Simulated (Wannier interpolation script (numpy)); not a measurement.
# Spin Hall conductivity of ZnPt by two programs

ZnPt, tetragonal, space group P4/mmm (No. 123), a = 2.864 Å and c = 3.510 Å. The same cell went through two programs with PBE and spin–orbit coupling: the unnamed code with soft PAW potentials and a cutoff of 420 eV, Quantum ESPRESSO with norm-conserving potentials and 966 eV. Both sets of Wannier functions (5 × 5 × 4 k-points) were summed by one script, so the plot compares the states and their Wannier functions, not the sum. In σ^z_xy the upper letter is the direction of the spin, the lower ones those of current and field. The unit, (ħ/e) S/cm, gives half the numbers of ħ/2e. Here x lies along a and z along c.

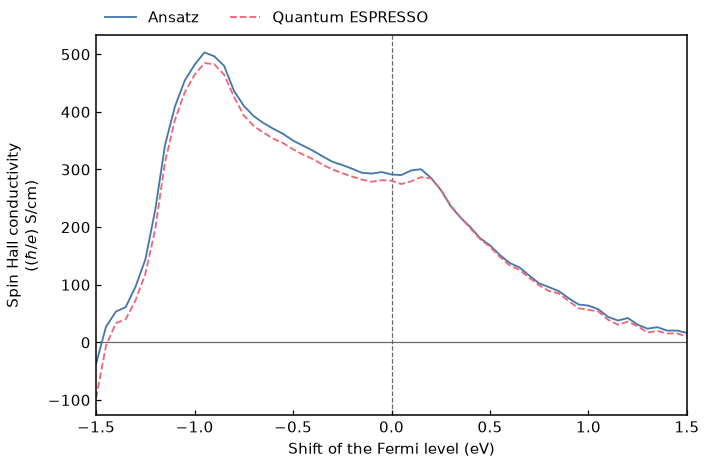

At the Fermi level the spin Hall conductivity σ^z_xy is 291 with the unnamed code and 281 (ħ/e) S/cm with Quantum ESPRESSO. Over the range shown the curves lie at most 60 (ħ/e) S/cm apart, at −1.50 eV, or 12 % of the largest value. The sum holds the intrinsic contribution only, without scattering.

Unless a measurement is named, the values are calculated.

Wall times in the study that this comes from, which may hold more runs than are used here (PBE, spin-orbit, ZnPt, 2 atoms), on shared hosts:

| program | run | k-mesh | cutoff | hardware | wall time |
| --- | --- | --- | --- | --- | --- |
| Wannier interpolation script | sums over meshes up to 75×75×60 | 5×5×4 | 420 eV | 4 threads of Intel Xeon Platinum 8488C (Sapphire Rapids) | 65 s |
| Quantum ESPRESSO's pw.x | SCF | 7×7×6 | 966 eV | 4 MPI ranks of Intel Xeon Platinum 8488C (Sapphire Rapids) | 28 s |
| Quantum ESPRESSO's pw.x | states at fixed density | 5×5×4 | 966 eV | 4 MPI ranks of Intel Xeon Platinum 8488C (Sapphire Rapids) | 86 s |
| Wannier interpolation script | sums over meshes up to 75×75×60 | 5×5×4 | 966 eV | 4 threads of Intel Xeon Platinum 8488C (Sapphire Rapids) | 56 s |

Each time is that of one step. Some steps read the files of earlier runs, which need not all be listed here.
